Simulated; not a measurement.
# Gd₂O₃: which moments are parallel?

Gd₂O₃, trigonal, space group P3̄m1 (No. 164). Collinear spins, PBEsol+U. Red arrows stand for moments up, blue ones for moments down; the arrows' direction in space is only a way to draw them. Other atoms are drawn small. Thin lines mark a cell that repeats in the calculation.

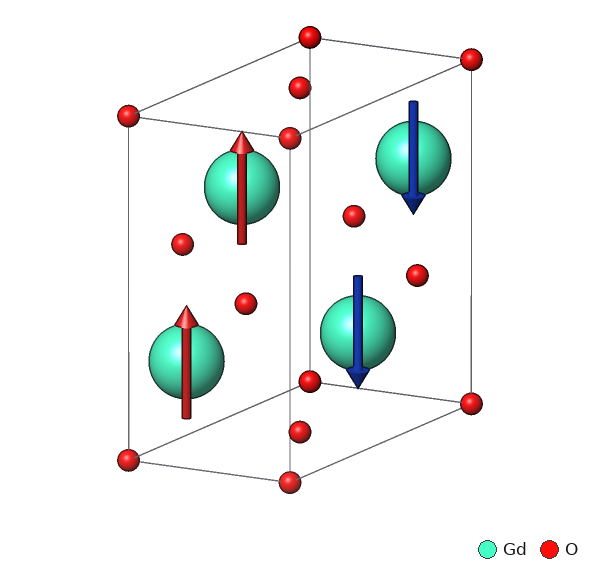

The Gd atoms carry 6.83 μB each, as the program attributes them to the atoms. Counted once each, as many moments point up as down, so the order is antiferromagnetic. Seen from any one Gd atom, of the 3 Gd at 3.63 Å, 2 are parallel and 1 antiparallel; of the 3 Gd at 3.67 Å, 1 is parallel and 2 antiparallel; of the 6 Gd at 3.73 Å, 2 are parallel and 4 antiparallel. Whether this order is the lowest in energy takes runs of other orders to tell.

Run time: 58 s on 4 threads of Arm Neoverse V2, shared host (SCF, PBEsol+U, spin-polarised, Gd2O3, 10 atoms, k-mesh 10×5×10, cutoff 420 eV).
